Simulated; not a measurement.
**C2H7BrSi: single points with varied inputs**

How do the results and run time of C2H7BrSi respond when the settings are drawn wide?

Program: an electronic-structure code, Gaussian basis. Level of theory: the settings change from run to run. These are calculated values, not measurements.

## 1. The molecule

The geometry comes from an earlier relaxation with PBE0-D4 in a triple-zeta def2 set; it is a stationary point, not always the lowest conformer.

SMILES `C[SiH](C)Br`, 11 atoms, charge 0, spin multiplicity 1.

Atoms are counted from 1 here; the program's logs count them from 0.

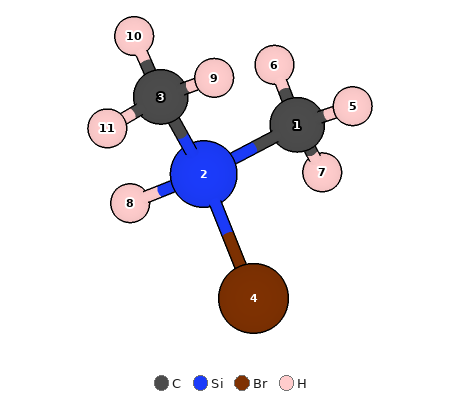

The structure; carbon dark grey, silicon blue, bromine brown, hydrogen pink; atoms are numbered from 1 in the order of the file.

## 2. B2PLYP/def2-mTZVP

Input file in.yaml:

```yaml
crystal:
  periodic: [false, false, false]
  atoms:
    - {symbol: C, position_ang: [-0.902419, 1.293798, -0.144492]}
    - {symbol: Si, position_ang: [-0.423686, -0.503464, -0.117536]}
    - {symbol: C, position_ang: [1.324027, -0.770916, 0.460416]}
    - {symbol: Br, position_ang: [-0.608956, -1.312400, -2.196993]}
    - {symbol: H, position_ang: [-0.230052, 1.863299, -0.789963]}
    - {symbol: H, position_ang: [-0.848224, 1.711892, 0.864990]}
    - {symbol: H, position_ang: [-1.921598, 1.419981, -0.514338]}
    - {symbol: H, position_ang: [-1.375724, -1.287636, 0.710108]}
    - {symbol: H, position_ang: [2.028587, -0.230805, -0.175912]}
    - {symbol: H, position_ang: [1.439293, -0.410179, 1.486761]}
    - {symbol: H, position_ang: [1.584050, -1.830773, 0.437559]}
basis:
  gaussian: {orbitals: def2-mTZVP}
hamiltonian: {xc: {name: B2PLYP}}
output: {forces: true}
```

Launch:

```
dft run in.yaml --threads 4 --pin off --events-out ev --progress --plain --max-ram 10444MiB
```

The program printed (excerpt; [...] marks lines left out):

```text
Functional definition: B2PLYP
  name "B2PLYP"
  cite "Grimme, J. Chem. Phys. 124, 034108 (2006) doi:10.1063/1.2148954"
  cite "Becke, Phys. Rev. A 38, 3098 (1988) doi:10.1103/PhysRevA.38.3098"
  cite "Lee, Yang & Parr, Phys. Rev. B 37, 785 (1988) doi:10.1103/PhysRevB.37.785"
[...]
1105 factors; integrals over basis functions are off by at most 1.1e-3 eV
[...]
mean field -80092.13832590 eV, -2943.3317950754 hartree, gradient 5.2e-6 eV, S^2 0.000000; 0 other end points of the search recorded, 0 dependent functions left out
16 core orbitals not correlated: weight in the atoms' cores, before any rotation towards them, 1.000 or more for the frozen orbitals, at most 0.000 for the correlated occupied ones
reference -80092.13850984 eV, -2943.3318018352 hartree; 18, 18 occupied and 83, 83 virtual orbitals, 1105 factors
second order -19.25792961 eV of doubles, -0.00000000 eV of singles
[...]
Total energy: -80097.33815083 eV, -2943.5228851173 hartree
Atom 0 at    -0.902419     1.293798    -0.144492 Å, force    -0.038985     0.117910     0.014199 eV/Å
Atom 1 at    -0.423686    -0.503464    -0.117536 Å, force    -0.168301    -0.103795     0.265259 eV/Å
Atom 2 at     1.324027    -0.770916     0.460416 Å, force     0.110370    -0.020589     0.055020 eV/Å
Atom 3 at    -0.608956    -1.312400    -2.196993 Å, force    -0.031269    -0.125772    -0.314192 eV/Å
Atom 4 at    -0.230052     1.863299    -0.789963 Å, force    -0.085732     0.002876     0.059075 eV/Å
Atom 5 at    -0.848224     1.711892     0.864990 Å, force    -0.023163     0.021973    -0.094295 eV/Å
Atom 6 at    -1.921598     1.419981    -0.514338 Å, force     0.084785     0.052009     0.037097 eV/Å
Atom 7 at    -1.375724    -1.287636     0.710108 Å, force     0.078231     0.069574    -0.050502 eV/Å
Atom 8 at     2.028587    -0.230805    -0.175912 Å, force    -0.010934    -0.066596     0.079257 eV/Å
Atom 9 at     1.439293    -0.410179     1.486761 Å, force     0.048474    -0.044299    -0.074951 eV/Å
Atom 10 at     1.584050    -1.830773     0.437559 Å, force     0.036524     0.096709     0.024033 eV/Å
Dipole moment:     0.132568     0.257687     0.391666 e Å
```

Run time: 3.5 s. Hardware: 4 threads of Intel Xeon at 2.60GHz, shared host; peak memory 0.32 GiB.

Largest force 0.340 eV/Å, dipole 2.34 D.

## 3. B3LYP/cc-pVTZ-DK

This run has charge -1, multiplicity 2, restricted open-shell orbitals, atoms shaken by 0.15 Å, D3(BJ) dispersion, high accuracy.

Input file in.yaml:

```yaml
crystal:
  periodic: [false, false, false]
  atoms:
    - {symbol: C, position_ang: [-0.946135, 1.161456, -0.098822]}
    - {symbol: Si, position_ang: [-0.381958, -0.617476, -0.287185]}
    - {symbol: C, position_ang: [1.432614, -0.891798, 0.234757]}
    - {symbol: Br, position_ang: [-0.557004, -1.421956, -2.058897]}
    - {symbol: H, position_ang: [-0.362644, 1.831621, -0.707823]}
    - {symbol: H, position_ang: [-1.157016, 1.759115, 1.035294]}
    - {symbol: H, position_ang: [-2.059004, 1.319849, -0.271598]}
    - {symbol: H, position_ang: [-1.712753, -1.364406, 0.722638]}
    - {symbol: H, position_ang: [2.347970, -0.222309, -0.133343]}
    - {symbol: H, position_ang: [1.570954, -0.596614, 1.350753]}
    - {symbol: H, position_ang: [1.676314, -2.293269, 0.518962]}
basis:
  gaussian: {orbitals: cc-pVTZ-DK}
total_charge: -1
magnetization: {spin_polarized: false, initial_magnetization: 1}
hamiltonian: {xc: {name: B3LYP}, dispersion: d3bj}
accuracy: high
```

The command is unchanged.

The program printed (excerpt; [...] marks lines left out):

```text
Functional definition: B3LYP
  name "B3LYP"
  cite "Stephens, Devlin, Chabalowski & Frisch, J. Phys. Chem. 98, 11623 (1994) doi:10.1021/j100096a001"
  cite "Becke, Phys. Rev. A 38, 3098 (1988) doi:10.1103/PhysRevA.38.3098"
  cite "Lee, Yang & Parr, Phys. Rev. B 37, 785 (1988) doi:10.1103/PhysRevB.37.785"
  cite "Vosko, Wilk & Nusair, Can. J. Phys. 58, 1200 (1980) doi:10.1139/p80-159"
[...]
4132 factors; integrals over basis functions are off by at most 2.5e-8 eV
[...]
mean field -81002.98848555 eV, -2976.8049210463 hartree, gradient 5.3e-8 eV, S^2 0.750000; 8 other end points of the search recorded, 0 dependent functions left out
reference -81002.98853183 eV, -2976.8049227473 hartree; 35, 34 occupied and 200, 201 virtual orbitals, 4132 factors
Total energy: -81003.48947168 eV, -2976.8233319469 hartree
Relativity: scalar
```

It took 46 s on 4 threads of Intel Xeon at 2.60GHz, shared host; peak memory 2.1 GiB.

## 4. B97M-V/6-31G*

This run has a grid of angular degree 47.

Input file in.yaml:

```yaml
crystal:
  periodic: [false, false, false]
  atoms:
    - {symbol: C, position_ang: [-0.902419, 1.293798, -0.144492]}
    - {symbol: Si, position_ang: [-0.423686, -0.503464, -0.117536]}
    - {symbol: C, position_ang: [1.324027, -0.770916, 0.460416]}
    - {symbol: Br, position_ang: [-0.608956, -1.312400, -2.196993]}
    - {symbol: H, position_ang: [-0.230052, 1.863299, -0.789963]}
    - {symbol: H, position_ang: [-0.848224, 1.711892, 0.864990]}
    - {symbol: H, position_ang: [-1.921598, 1.419981, -0.514338]}
    - {symbol: H, position_ang: [-1.375724, -1.287636, 0.710108]}
    - {symbol: H, position_ang: [2.028587, -0.230805, -0.175912]}
    - {symbol: H, position_ang: [1.439293, -0.410179, 1.486761]}
    - {symbol: H, position_ang: [1.584050, -1.830773, 0.437559]}
basis:
  gaussian: {orbitals: "6-31G*", final_grid: {core_spheres: 20, valence_spheres: 16, degree: 47}}
hamiltonian: {xc: {name: B97M-V}}
output: {forces: true}
```

Launched as before.

The program printed (excerpt; [...] marks lines left out):

```text
Functional definition: B97M-V
  name "B97M-V"
  cite "Mardirossian & Head-Gordon, J. Chem. Phys. 142, 074111 (2015) doi:10.1063/1.4907719"
  cite "Becke, J. Chem. Phys. 107, 8554 (1997) doi:10.1063/1.475007"
  cite "Vydrov & Van Voorhis, J. Chem. Phys. 133, 244103 (2010) doi:10.1063/1.3521275"
  # Of w^i u^j: cxij and so on, Table III.
[...]
  gx(w, u) = cx00 + cx01*u + cx02*u^2 + (cx10 + cx11*u)*w
  gss(w, u) = css00 + css02*u^2 + css10*w + (css32*w^3 + css42*w^4)*u^2
  gos(w, u) = cos00 + cos01*u + cos03*u^3 + cos10*w + cos32*w^3*u^2
[...]
      + integral(e_c_pw_mod_opposite_spin*gos(b97_w_opposite, b97_u_opposite)) + vv10(b, c)
1206 factors; their error is unknown
[...]
mean field -80090.66284023 eV, -2943.2775719773 hartree, gradient 1.5e-5 eV, S^2 0.000000; 0 other end points of the search recorded, 0 dependent functions left out
[...]
Atom 1 at    -0.423686    -0.503464    -0.117536 Å, force     0.001100    -0.006671    -0.026773 eV/Å
Atom 2 at     1.324027    -0.770916     0.460416 Å, force    -0.023290    -0.013056     0.008558 eV/Å
Atom 3 at    -0.608956    -1.312400    -2.196993 Å, force    -0.005809    -0.037860    -0.107833 eV/Å
Atom 4 at    -0.230052     1.863299    -0.789963 Å, force    -0.034702     0.030416     0.021736 eV/Å
Atom 5 at    -0.848224     1.711892     0.864990 Å, force    -0.015382     0.041947    -0.036282 eV/Å
Atom 6 at    -1.921598     1.419981    -0.514338 Å, force     0.027632     0.054467     0.015426 eV/Å
Atom 7 at    -1.375724    -1.287636     0.710108 Å, force    -0.057616    -0.040338     0.074380 eV/Å
Atom 8 at     2.028587    -0.230805    -0.175912 Å, force     0.024231    -0.024313     0.037632 eV/Å
Atom 9 at     1.439293    -0.410179     1.486761 Å, force     0.051043    -0.019540    -0.018348 eV/Å
Atom 10 at     1.584050    -1.830773     0.437559 Å, force     0.046935     0.036514     0.020692 eV/Å
Dipole moment:     0.168691     0.300163     0.403699 e Å
```

It took 2.8 s on 4 threads of Intel Xeon at 2.60GHz, shared host.

Largest force 0.114 eV/Å, dipole 2.55 D.

## 5. HSE06/def2-TZVPP

Set apart from the defaults: atoms shaken by 0.03 Å, the search for lower states set to full.

Input file in.yaml:

```yaml
crystal:
  periodic: [false, false, false]
  atoms:
    - {symbol: C, position_ang: [-0.969792, 1.324628, -0.072149]}
    - {symbol: Si, position_ang: [-0.413527, -0.518299, -0.097397]}
    - {symbol: C, position_ang: [1.322776, -0.746254, 0.440889]}
    - {symbol: Br, position_ang: [-0.615281, -1.318743, -2.164968]}
    - {symbol: H, position_ang: [-0.233753, 1.858834, -0.810839]}
    - {symbol: H, position_ang: [-0.858948, 1.738056, 0.910096]}
    - {symbol: H, position_ang: [-1.914879, 1.428434, -0.475048]}
    - {symbol: H, position_ang: [-1.339404, -1.281987, 0.717055]}
    - {symbol: H, position_ang: [2.065095, -0.263507, -0.174833]}
    - {symbol: H, position_ang: [1.430205, -0.415221, 1.472007]}
    - {symbol: H, position_ang: [1.595807, -1.801349, 0.454416]}
basis:
  gaussian: {orbitals: def2-TZVPP}
hamiltonian: {xc: {name: HSE06}}
scf: {lower_state_search: full}
output: {forces: true}
```

Launched as before.

The program printed (excerpt; [...] marks lines left out):

```text
Functional definition: HSE06
  name "HSE06"
  cite "Heyd, Scuseria & Ernzerhof, J. Chem. Phys. 118, 8207 (2003) doi:10.1063/1.1564060"
  cite "Krukau, Vydrov, Izmaylov & Scuseria, J. Chem. Phys. 125, 224106 (2006) doi:10.1063/1.2404663"
  cite "Heyd & Scuseria, J. Chem. Phys. 120, 7274 (2004) doi:10.1063/1.1668634"
  cite "Ernzerhof & Perdew, J. Chem. Phys. 109, 3313 (1998) doi:10.1063/1.476928"
  cite "Perdew, Burke & Ernzerhof, Phys. Rev. Lett. 77, 3865 (1996) doi:10.1103/PhysRevLett.77.3865"
  parent pbe
[...]
  # The whole range is PBE's own exchange, as in plane waves. The composition of these papers is wPBEh.
[...]
1477 factors; their error is unknown
117 factors; integrals over basis functions are off by at most 4.7e-7 eV
[...]
Atom 1 at    -0.413527    -0.518299    -0.097397 Å, force    -0.457388     1.417317    -0.321097 eV/Å
Atom 2 at     1.322776    -0.746254     0.440889 Å, force     0.345952    -0.575605     0.474906 eV/Å
Atom 3 at    -0.615281    -1.318743    -2.164968 Å, force    -0.051477    -0.021675    -0.186776 eV/Å
Atom 4 at    -0.233753     1.858834    -0.810839 Å, force    -1.261043    -0.727736     1.422378 eV/Å
Atom 5 at    -0.858948     1.738056     0.910096 Å, force    -0.064276     0.351321     0.539257 eV/Å
Atom 6 at    -1.914879     1.428434    -0.475048 Å, force    -2.145591     0.293825    -0.613988 eV/Å
Atom 7 at    -1.339404    -1.281987     0.717055 Å, force    -0.323741    -0.468711     0.396910 eV/Å
Atom 8 at     2.065095    -0.263507    -0.174833 Å, force     0.130210     0.413540    -0.245462 eV/Å
Atom 9 at     1.430205    -0.415221     1.472007 Å, force     0.067466     0.253081     0.150716 eV/Å
Atom 10 at     1.595807    -1.801349     0.454416 Å, force    -0.129036    -0.179185    -0.079510 eV/Å
Dipole moment:     0.172746     0.201940     0.360504 e Å
```

Wall time 4.1 s (4 threads of Intel Xeon at 2.60GHz, shared host); peak memory 0.82 GiB.

Largest force 4.250 eV/Å, dipole 2.15 D.

## 6. r2SCAN/def2-SVP

Options: unrestricted orbitals, density fitting with def2-universal-jkfit, D3(BJ) dispersion.

Input file in.yaml:

```yaml
crystal:
  periodic: [false, false, false]
  atoms:
    - {symbol: C, position_ang: [-0.902419, 1.293798, -0.144492]}
    - {symbol: Si, position_ang: [-0.423686, -0.503464, -0.117536]}
    - {symbol: C, position_ang: [1.324027, -0.770916, 0.460416]}
    - {symbol: Br, position_ang: [-0.608956, -1.312400, -2.196993]}
    - {symbol: H, position_ang: [-0.230052, 1.863299, -0.789963]}
    - {symbol: H, position_ang: [-0.848224, 1.711892, 0.864990]}
    - {symbol: H, position_ang: [-1.921598, 1.419981, -0.514338]}
    - {symbol: H, position_ang: [-1.375724, -1.287636, 0.710108]}
    - {symbol: H, position_ang: [2.028587, -0.230805, -0.175912]}
    - {symbol: H, position_ang: [1.439293, -0.410179, 1.486761]}
    - {symbol: H, position_ang: [1.584050, -1.830773, 0.437559]}
basis:
  gaussian: {orbitals: def2-SVP, fitting: {mean_field: def2-universal-jkfit}}
magnetization: {spin_polarized: true, initial_magnetization: 0}
hamiltonian: {xc: {name: r2SCAN}, dispersion: d3bj}
output: {forces: true}
```

The command is unchanged.

The program printed (excerpt; [...] marks lines left out):

```text
Warning: the engine holds no damping parameters fitted to this dispersion correction and functional, so the run takes those fitted to r2scan beside the three-body term, which d3bj leaves out (hamiltonian.dispersion, under Limitations)
Functional definition: r2SCAN
  name "r2SCAN"
  cite "Furness, Kaplan, Ning, Perdew & Sun, J. Phys. Chem. Lett. 11, 8208 (2020) doi:10.1021/acs.jpclett.0c02405"
  cite "Furness, Kaplan, Ning, Perdew & Sun, J. Phys. Chem. Lett. 11, 9248 (2020) doi:10.1021/acs.jpclett.0c03077"
  parent r2scan
[...]
670 factors; integrals over basis functions are off by at most 3.1e-1 eV
[...]
mean field -80099.32571304 eV, -2943.5959266813 hartree, gradient 5.7e-5 eV, S^2 0.000000; 0 other end points of the search recorded, 0 dependent functions left out
[...]
reference -80099.32572368 eV, -2943.5959270722 hartree; 34, 34 occupied and 79, 79 virtual orbitals, 670 factors
Total energy: -80099.39885781 eV, -2943.5986147018 hartree
Atom 0 at    -0.902419     1.293798    -0.144492 Å, force     0.060540    -0.176400     0.022982 eV/Å
Atom 1 at    -0.423686    -0.503464    -0.117536 Å, force    -0.046872    -0.043411     0.024392 eV/Å
Atom 2 at     1.324027    -0.770916     0.460416 Å, force    -0.177756     0.044629    -0.041562 eV/Å
Atom 3 at    -0.608956    -1.312400    -2.196993 Å, force    -0.010267    -0.068887    -0.197329 eV/Å
Atom 4 at    -0.230052     1.863299    -0.789963 Å, force     0.184478     0.176094    -0.184160 eV/Å
Atom 5 at    -0.848224     1.711892     0.864990 Å, force     0.008158     0.134390     0.276100 eV/Å
Atom 6 at    -1.921598     1.419981    -0.514338 Å, force    -0.293163     0.053590    -0.105501 eV/Å
Atom 7 at    -1.375724    -1.287636     0.710108 Å, force    -0.081595    -0.060253     0.094671 eV/Å
Atom 8 at     2.028587    -0.230805    -0.175912 Å, force     0.214321     0.148502    -0.176049 eV/Å
Atom 9 at     1.439293    -0.410179     1.486761 Å, force     0.051045     0.094501     0.287705 eV/Å
Atom 10 at     1.584050    -1.830773     0.437559 Å, force     0.091111    -0.302756    -0.001249 eV/Å
Dipole moment:     0.147466     0.267385     0.369931 e Å
```

It took 2.3 s on 4 threads of Intel Xeon at 2.60GHz, shared host; peak memory 0.25 GiB.

Largest force 0.316 eV/Å, dipole 2.30 D, ⟨S²⟩ 0.000.

[end of part 1 of 2]
